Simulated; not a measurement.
**V_N (site 1) (+1) in a 126-atom cell of Si3N4 (P6_3/m)**

Wanted: the geometry of V_N (site 1) at charge +1 in Si3N4 (P6_3/m), and the states that it brings. We take a cell of 126 host atoms with 1 N taken out.

Main program and level: unnamed code; plane-wave PAW DFT, PBEsol; relaxation and single points of a defect supercell at fixed charge in a uniform background.

## Step 1: The structure

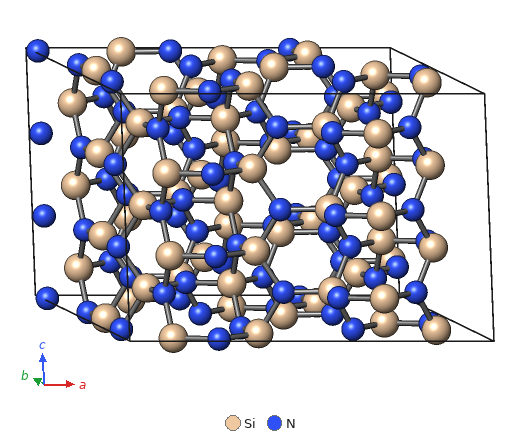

Start, viewed slightly off an axis; silicon light orange, nitrogen blue. Bonds to atoms that aren't drawn are left out. Some periodic images of atoms are drawn too.

The cell holds 125 atoms: 54 Si and 71 N. Its edges and angles: a = 13.008 Å, b = 13.008 Å, c = 8.600 Å, α = 90.0°, β = 90.0°, γ = 120.0°. It derives from Si3N4 (space group P6_3/m). Nearest the centre at fractional (0.576, 0.453, 0.583): Si100 at 1.71 Å, Si59 at 1.71 Å, Si56 at 1.71 Å, N62 at 2.74 Å, N122 at 2.77 Å, N81 at 2.77 Å, N74 at 2.77 Å, N115 at 2.77 Å. The cell carries charge +1.

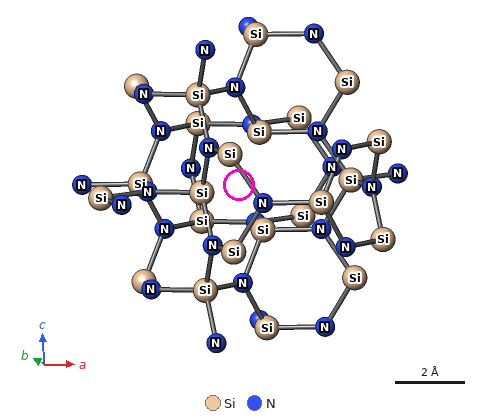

The atoms within 5 Å of the centre. A ring marks the centre wherever it is empty.

The host's dielectric constants go in as inputs: (4.29, 4.29, 4.37) for the electrons alone, (8.29, 8.29, 8.25) with the ions, from a response run on this crystal (DFPT, PBEsol) at that run's own cell.

The relaxed host is scaled by −1.5 % along all axes; the dielectric constants are those of the unstrained host.

The cell's shortest repeat is 8.6 Å.

## Step 2: Relaxation, PBEsol

Each atom starts 0.05 Å or so off its site in a random direction: a symmetric start keeps its symmetry, and would miss off-centre moves and Jahn–Teller distortions. Forces are taken at one point at (¼, ¼, ¼). The cell holds 1 electron fewer than the neutral one, with a uniform background that keeps it neutral on the whole.

qp1.relax/input.yaml reads:

```yaml
crystal:
  lattice:
    - [11.26513559, 6.50392907, 0.0]
    - [-11.26513559, 6.50392907, 0.0]
    - [0.0, 0.0, 2.86660194]
  atoms:
    - { symbol: Si, position: [0.01950046, 0.80655545, 0.75] }
    - { symbol: Si, position: [0.3528338, 0.47322211, 0.75] }
    - { symbol: Si, position: [0.68616713, 0.13988878, 0.75] }
    - { symbol: Si, position: [0.21294502, 0.01950046, 0.25] }
    - { symbol: Si, position: [0.54627835, 0.68616713, 0.25] }
    - { symbol: Si, position: [0.87961168, 0.3528338, 0.25] }
    - { symbol: Si, position: [0.13988878, 0.45372165, 0.25] }
    - { symbol: Si, position: [0.47322211, 0.12038832, 0.25] }
    - { symbol: Si, position: [0.80655545, 0.78705498, 0.25] }
    - { symbol: Si, position: [0.19344455, 0.21294502, 0.75] }
    - { symbol: Si, position: [0.52677789, 0.87961168, 0.75] }
    - { symbol: Si, position: [0.86011122, 0.54627835, 0.75] }
    - { symbol: Si, position: [0.12038832, 0.6471662, 0.75] }
    - { symbol: Si, position: [0.45372165, 0.31383287, 0.75] }
    - { symbol: Si, position: [0.78705498, 0.98049954, 0.75] }
    - { symbol: Si, position: [0.31383287, 0.86011122, 0.25] }
    - { symbol: Si, position: [0.6471662, 0.52677789, 0.25] }
    - { symbol: Si, position: [0.98049954, 0.19344455, 0.25] }
    - { symbol: "N", position: [0.0, 0.66666667, 0.75] }
    - { symbol: "N", position: [0.33333333, 0.33333333, 0.75] }
    - { symbol: "N", position: [0.66666667, 0.0, 0.75] }
    - { symbol: "N", position: [0.0, 0.33333333, 0.25] }
    - { symbol: "N", position: [0.33333333, 0.0, 0.25] }
    - { symbol: "N", position: [0.66666667, 0.66666667, 0.25] }
    - { symbol: "N", position: [0.21345843, 0.45653274, 0.75] }
    - { symbol: "N", position: [0.54679176, 0.12319941, 0.75] }
    - { symbol: "N", position: [0.8801251, 0.78986608, 0.75] }
    - { symbol: "N", position: [0.09025902, 0.8801251, 0.25] }
    - { symbol: "N", position: [0.42359235, 0.54679176, 0.25] }
    - { symbol: "N", position: [0.75692569, 0.21345843, 0.25] }
    - { symbol: "N", position: [0.12319941, 0.57640765, 0.25] }
    - { symbol: "N", position: [0.45653274, 0.24307431, 0.25] }
    - { symbol: "N", position: [0.78986608, 0.90974098, 0.25] }
    - { symbol: "N", position: [0.21013392, 0.09025902, 0.75] }
    - { symbol: "N", position: [0.54346726, 0.75692569, 0.75] }
    - { symbol: "N", position: [0.87680059, 0.42359235, 0.75] }
    - { symbol: "N", position: [0.1198749, 0.21013392, 0.25] }
    - { symbol: "N", position: [0.45320824, 0.87680059, 0.25] }
    - { symbol: "N", position: [0.78654157, 0.54346726, 0.25] }
    - { symbol: "N", position: [0.24307431, 0.78654157, 0.75] }
    - { symbol: "N", position: [0.57640765, 0.45320824, 0.75] }
    - { symbol: "N", position: [0.90974098, 0.1198749, 0.75] }
  supercell: [1, 1, 3]
  defects: [{ vacancy: 82 }]
total_charge: 1
basis:
  ecutwfc: 420
  xc_grid: 2
hamiltonian:
  xc: pbesol
  pseudopotentials: { kind: paw, paw: { folder: soft_1 }, xc_functional: pbe }
kpoints:
  mp_grid: { grid: [1, 1, 1], shift: [0.25, 0.25, 0.25] }
scf:
  occupations: { method: fixed }
  max_iter: 60
output:
  forces: true
  charged_corrections: { epsilon: [4.29, 4.29, 4.37], static_epsilon: [8.29, 8.29, 8.25] }
relax:
  f_tol: 0.02
  max_steps: 80
  random_displacement: { amplitude: 0.05, seed: 2988 }
checkpoint:
  write: "../qp1.relax.run"
  compress: false
  write_wavefunctions: true
  write_every: 100000
```

Run with:

```
$ dft run input.yaml --threads 4 --pin off --max-ram 15073MiB --backend cpu --events-out ev --progress --plain --runs-dir out
```

Numbers of over 12 decimals in the logs are rounded to 6 here.

The program printed:

```text
[... repeated set-up lines and file paths are left out, and long positions are rounded to six places ...]
Engine: dft, aarch64-unknown-linux-gnu
Pseudopotentials: kind: paw
Pseudopotential: Si, paw, valence charge 4, recommended cutoff 420 eV (normal), soft_1/Si.paw
Pseudopotential: N, paw, valence charge 5, recommended cutoff 420 eV (normal), soft_1/N.paw
Functional definition: PBEsol
  exchange = pbesol_x
  correlation = pbesol_c
Crystal: 125 atoms, lattice volume = 1260.175 Å³
Basis set: ecut = 420 eV, 24581 PW (Γ), exchange–correlation on 180×180×120 points (8 copies of the dense FFT grid, shifted against one another)
Bands: 410, of which v1, the nominal top of the filled ones, is band 285 counted from 1 (284 counted from 0)
Symmetry: 1 space group operations
k-points: 1
Non-local potential: Si, projectors of the file, l = 0: 2, l = 1: 2, l = 2: 1
Non-local potential: N, projectors of the file, l = 0: 2, l = 1: 2, l = 2: 1
PAW form: soft (Blöchl's): semilocal exchange-correlation on the pseudo side does not see the compensation charge
PAW frozen core: Si, regenerated for the run's functional, and the local potential with it (the file was generated under x = pbe(κ = 0.804, μ = 0.219515), c = pbe(β = 0.066725))
PAW frozen core: N, regenerated for the run's functional, and the local potential with it (the file was generated under x = pbe(κ = 0.804, μ = 0.219515), c = pbe(β = 0.066725))
PAW one-centre angular grid: Si, 110 points (default); XC on 64 Gauss nodes
PAW one-centre angular grid: N, 110 points (default); XC on 64 Gauss nodes
Initial density: superposition of atomic densities (chi_scale 0.1, normalization cell, long waves kept (reshape's long-wave potential 0.19 eV rms))
Initial wavefunctions: pseudopotential atomic-orbital guess
Functional: x = pbesol(κ = 0.804, μ = 0.123457), c = pbesol(β = 0.046)
SCF iter   1: F=—  HF=-60689.711154 eV  |F-HF|=—  |Δ(HF+E_count)|=         —  Δρ=1.59e-1  dr2=3.28e2  ethr=3.10e-3  ⟨swp⟩=6.0  Hψ=1628  notcnv=0  defer=123
preconditioner: auto → Resta (q_TF=auto, 2.390 Å⁻¹)  ε∞=3.5  [insulator: Δε(μ)=3.995 eV  Ē_g=15.791 eV  n_scr=270 (ndim 8)  ℏωp=25.0 eV  f_vac=0.007  ε∞_Penn≈3.5]
SCF iter   2: F=—  HF=-60587.887785 eV  |F-HF|=—  |Δ(HF+E_count)|=    1.02e2  Δρ=5.03e-2  dr2=1.90e1  ethr=3.10e-3  ⟨swp⟩=4.0  Hψ=927  notcnv=0  defer=123
SCF iter   3: F=—  HF=-60584.024508 eV  |F-HF|=—  |Δ(HF+E_count)|=    3.86e0  Δρ=2.44e-2  dr2=4.18e0  ethr=3.10e-3  ⟨swp⟩=1.0  Hψ=291  notcnv=0  defer=123
SCF iter   4: F=—  HF=-60583.346908 eV  |F-HF|=—  |Δ(HF+E_count)|=   6.78e-1  Δρ=2.70e-3  dr2=9.56e-2  ethr=7.34e-4  ⟨swp⟩=3.0  Hψ=577  notcnv=0  defer=123
SCF iter   5: F=—  HF=-60583.370166 eV  |F-HF|=—  |Δ(HF+E_count)|=   2.33e-2  Δρ=1.42e-3  dr2=2.88e-2  ethr=1.68e-5  ⟨swp⟩=3.0  Hψ=577  notcnv=0  defer=123
SCF iter   6: F=—  HF=-60583.379450 eV  |F-HF|=—  |Δ(HF+E_count)|=   9.28e-3  Δρ=3.87e-4  dr2=2.26e-3  ethr=5.05e-6  ⟨swp⟩=2.0  Hψ=554  notcnv=0  defer=123
SCF iter   7: F=—  HF=-60583.380494 eV  |F-HF|=—  |Δ(HF+E_count)|=   1.04e-3  Δρ=1.41e-4  dr2=3.55e-4  ethr=3.97e-7  ⟨swp⟩=2.0  Hψ=622  notcnv=0  defer=123
SCF iter   8: F=—  HF=-60583.380974 eV  |F-HF|=—  |Δ(HF+E_count)|=   4.81e-4  Δρ=9.99e-5  dr2=1.30e-4  ethr=6.23e-8  ⟨swp⟩=2.0  Hψ=576  notcnv=0  defer=123
SCF iter   9: F=-60583.381000 eV  HF=-60583.380996 eV  |F-HF|=3.96e-6  |Δ(HF+E_count)|=   2.13e-5  Δρ=1.85e-5  dr2=4.65e-6  ethr=1.75e-9  ⟨swp⟩=3.0  Hψ=1488  notcnv=0
SCF 1 converged in 9 iterations: F = -60583.381000 eV  dr2 = 4.65e-6
  greatest PAW one-centre occupation: 0.803 electrons in one spin orbital (limit 2), on the N atom at site 60 (counted from 0), in its partial waves of l = 0
relax step   1: F+E_penalty+E_count = -60583.38099968 eV  Δ(F+E_penalty+E_count) = +0.000e0 eV  max|allowed force component| = 4.306e0 eV/Å  Δτ_max = 0.0000 Å  (9 SCF iters, dr2 threshold 1.00e-5 eV, accepted)
[... the SCF cycles and remarks between the steps are left out from here to the last step ...]
relax step   2: F+E_penalty+E_count = -60587.02866482 eV  Δ(F+E_penalty+E_count) = -3.648e0 eV  max|allowed force component| = 2.255e0 eV/Å  Δτ_max = 0.0577 Å  (5 SCF iters, dr2 threshold 1.00e-4 eV, accepted)
relax step   3: F+E_penalty+E_count = -60588.98085278 eV  Δ(F+E_penalty+E_count) = -1.952e0 eV  max|allowed force component| = 2.474e-1 eV/Å  Δτ_max = 0.0823 Å  (5 SCF iters, dr2 threshold 1.00e-4 eV, accepted)
relax step   4: F+E_penalty+E_count = -60588.97024335 eV  Δ(F+E_penalty+E_count) = +1.061e-2 eV  max|allowed force component| = 6.184e-1 eV/Å  Δτ_max = 0.0816 Å  (6 SCF iters, dr2 threshold 3.82e-6 eV, rejected (line search))
relax step   5: F+E_penalty+E_count = -60588.99744098 eV  Δ(F+E_penalty+E_count) = -1.659e-2 eV  max|allowed force component| = 1.414e-1 eV/Å  Δτ_max = 0.0223 Å  (7 SCF iters, accepted)
relax step   6: F+E_penalty+E_count = -60589.00335793 eV  Δ(F+E_penalty+E_count) = -5.917e-3 eV  max|allowed force component| = 1.812e-2 eV/Å  Δτ_max = 0.0108 Å  (6 SCF iters, dr2 threshold 1.25e-6 eV, accepted)
iter 1 solved again at ethr=4.18e-11 eV; its pass at ethr=3.10e-3 eV (dr2=2.38e-7 eV) is discarded
SCF iter   1: F=—  HF=-60589.003534 eV  |F-HF|=—  |Δ(HF+E_count)|=         —  Δρ=4.19e-6  dr2=2.38e-7  ethr=4.18e-11  ⟨swp⟩=1.0  Hψ=915  notcnv=0  defer=119
SCF iter   2: F=—  HF=-60589.003358 eV  |F-HF|=—  |Δ(HF+E_count)|=   1.76e-4  Δρ=1.86e-6  dr2=6.40e-8  ethr=1.75e-11  ⟨swp⟩=3.0  Hψ=1394  notcnv=0
SCF iter   3: F=-60589.003358 eV  HF=-60589.003358 eV  |F-HF|=1.18e-8  |Δ(HF+E_count)|=   2.29e-8  Δρ=9.74e-7  dr2=2.01e-8  ethr=1.12e-11  ⟨swp⟩=2.0  Hψ=1031  notcnv=0
SCF 7 converged in 3 iterations: F = -60589.003358 eV  dr2 = 2.01e-8
relax step   7: F+E_penalty+E_count = -60589.00335802 eV  Δ(F+E_penalty+E_count) = -8.378e-8 eV  max|allowed force component| = 1.825e-2 eV/Å  Δτ_max = 0.0000 Å  (3 SCF iters, accepted)
NSCF: frozen V_eff on 1 k-points
the band table was solved once a step of the walk had ended and its energy, with any forces and stress, was formed, with the checks that follow a solve (2157 applications of the Hamiltonian). They found nothing against the state; [...]
SCF converged after 3 iterations
Free energy (F): -60589.003358 eV
Harris-Foulkes:  -60589.003358 eV  (|F-HF|=1.18e-8)
Internal energy: -60589.003358 eV  (E = F + TS)
E sigma→0 (E₀):  -60589.003358 eV
Fermi energy:    8.392457 eV
--- Per-component energies (eV) ---
  E_band       = 693.632439
  E_kinetic    = 11937.641073
  E_local      = -17959.204087  (includes V_loc(G=0)·N_el)
  E_nonlocal   = 3667.789466
  E_hartree    = 6368.720283
  E_xc         = -7345.931358
  E_vxc        = -8095.463752  (∫ρ·V_xc dr)
  E_paw        = -35687.639095  (= ΣΔE_a)
  E_vpaw       = -1594.635514  (= ΣTr[D̂ρ^β])
  E_aug_tail   = 0.065880  (compensation charges beyond the density's cutoff)
  E_ewald      = -21574.144813
  E_core_change = 3.699294  (= ΣΔE_core)
  E_smearing   = -0.000000  (= −TS)
  E_closure    = 0.000000  (closes the sum)
  E_deformation_potential = 16.946138  (in the stress; not in F)
  Σ components = -60589.003358   (vs F -60589.003358, Δ=0.00e0)
--- Forces (eV/Å), atoms counted from 1 ---
  atom   1  Si    -0.00289846     0.00231511    -0.00094080
  atom   2  Si     0.00848701     0.00480323     0.00539960
  [... 53 atoms left out ...]
  atom  56  Si     0.00186970     0.00819806    -0.01287579
  [... 2 atoms left out ...]
  atom  59  Si    -0.00524772    -0.00540790     0.01720442
  [... 2 atoms left out ...]
  atom  62  N     -0.00073117    -0.00366824     0.00202574
  [... 3 atoms left out ...]
  atom  66  N     -0.00478210    -0.00136218    -0.00504203
  [... 7 atoms left out ...]
  atom  74  N      0.00454646    -0.00894110     0.00315344
  [... 6 atoms left out ...]
  atom  81  N      0.00258089     0.00323551     0.00488463
  [... 18 atoms left out ...]
  atom 100  Si    -0.00003814     0.00962967    -0.01323231
  [... 6 atoms left out ...]
  atom 107  N      0.00199301    -0.01170073     0.00416678
  [... 7 atoms left out ...]
  atom 115  N      0.00130527    -0.00478888    -0.00131843
  [... 6 atoms left out ...]
  atom 122  N      0.00035314     0.00318999    -0.00401279
  [... 3 atoms left out ...]
  max |Σ_I F_I| component: 1.12e-4 eV/Å
--- Charged-cell corrections in eV (Makov–Payne, q = +1.000 e, ε = [8.290, 8.290, 8.250]) ---
  F (periodic)     = -60589.003358  (uncorrected; the corrections below are reported, never added to it)
  E_corr1          = +0.221614  (monopole, q²α_M/2ε̄L, of the cell on which ε is isotropic)
  F Makov-Payne    = -60588.781744  (F + E_corr1; no measured alignment; for a localised charge, not one spread in a band: unchecked)
  no potential alignment in this run, which stands beside a crystal: run the host's input off dft write-host-input, and read the two finished runs by dft place-levels (neither reads a slab, a wire or a sheet, whose cell leaves a vacuum)
--- Band table (eV) ---
  k-point 0: bands = ["-9.6334", "-9.4742", "-9.4222", "-8.9819", [... 402 left out ...] "17.9353", "17.9490", "17.9746", "17.9911"]
--- Relaxed structure (7 steps of the walk, 6 accepted, 0 SCFs on fresh bases) ---
  F+E_penalty+E_count = -60589.00335802 eV   max|allowed force component| = 1.825e-2 eV/Å
  atoms:
    - { symbol: Si, position: [0.020633, 0.806953, 0.249891] }
    - { symbol: Si, position: [0.355133, 0.473866, 0.249372] }
    [... 53 atoms left out ...]
    - { symbol: Si, position: [0.454999, 0.313574, 0.583087] }
    [... 2 atoms left out ...]
    - { symbol: Si, position: [0.642682, 0.524505, 0.419296] }
    [... 2 atoms left out ...]
    - { symbol: N, position: [0.338729, 0.337593, 0.582977] }
    [... 3 atoms left out ...]
    - { symbol: N, position: [0.665186, 0.664965, 0.419899] }
    [... 7 atoms left out ...]
    - { symbol: N, position: [0.464704, 0.247490, 0.418026] }
    [... 6 atoms left out ...]
    - { symbol: N, position: [0.780251, 0.537671, 0.419265] }
    [... 18 atoms left out ...]
    - { symbol: Si, position: [0.642513, 0.524381, 0.746412] }
    [... 6 atoms left out ...]
    - { symbol: N, position: [0.665174, 0.664953, 0.745974] }
    [... 7 atoms left out ...]
    - { symbol: N, position: [0.464712, 0.247440, 0.748039] }
    [... 6 atoms left out ...]
    - { symbol: N, position: [0.780213, 0.537717, 0.746619] }
    [... 3 atoms left out ...]
```

It took 2.6 min on 4 threads of Arm Neoverse V2, shared host; peak memory 2.9 GiB.

Relaxation path:

```
step  energy less that of the first step (eV)  largest force component (eV/Å)
   1                                   0.0000                          4.3060
   2                                  -3.6477                          2.2546
   3                                  -5.5999                          0.2474
   4                                  -5.5892                          0.6184
   5                                  -5.6164                          0.1414
   6                                  -5.6224                          0.0181
   7                                  -5.6224                          0.0182
```

Relaxation step 4 was tried and not accepted.

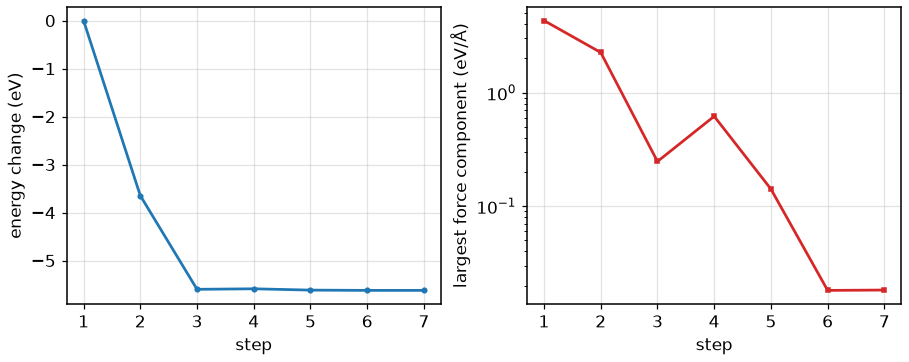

Energy and largest force along the relaxation.

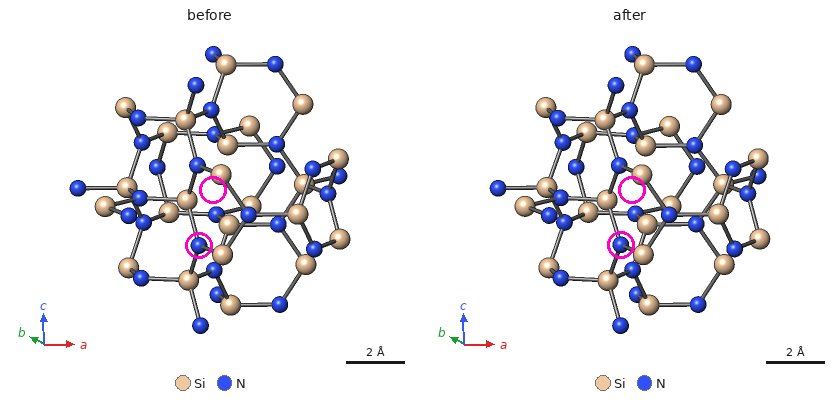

Before and after: the atoms that start within 5 Å of the centre. N74, which moves most, is ringed if it is among them. A ring with no atom in it marks the empty centre.

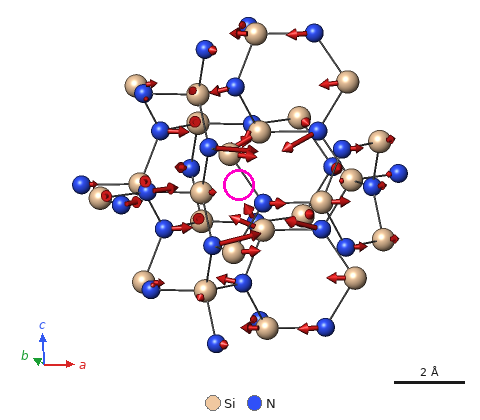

Displacements in the relaxation from the typed sites near the centre, exaggerated, the mean shift taken out; the longest in the cell stands for 0.09 Å. A ring marks the centre wherever it is empty.

The atoms that moved most (Å, from the sites as typed, ahead of the random displacement, the mean shift of all atoms taken out):

```csv
atom,dx,dy,dz,length
N74,0.040,0.080,0.015,0.091
N115,0.041,0.079,-0.014,0.091
N122,-0.008,-0.081,-0.026,0.085
N81,-0.007,-0.081,0.026,0.085
Si100,-0.027,-0.048,-0.028,0.062
N62,0.011,0.061,0.000,0.062
Si59,-0.027,-0.046,0.026,0.059
N76,-0.005,0.052,0.000,0.052
```

The largest force component ends at 0.0182 eV/Å, within the tolerance of 0.02 eV/Å. The energy fell by 5.62 eV, counted from the randomly displaced start.

The atoms nearest to the centre after the run:

```csv
atom,distance (Å)
Si100,1.664
Si59,1.671
Si56,1.710
N62,2.678
N122,2.701
N81,2.705
N115,2.719
N74,2.721
N107,2.774
N66,2.778
```

(Continued in part 2 of 2.)

[Logs are printed without paths, hosts, clocks, repeated set-up lines and the standing remarks that a program may print on its own settings, such as how far it seeks lower states.]

[Hosts, paths, dates, database ids (printed as entryN), source tags and the programs' standing remarks are cut or masked in the printed files.]

[A defect's name tells the site on which it was built; relaxed atoms can leave that site.]

[For some hosts the program warned that the k-mesh of the response run may be too coarse for force constants and the static dielectric constant; such warnings are not shown here.]
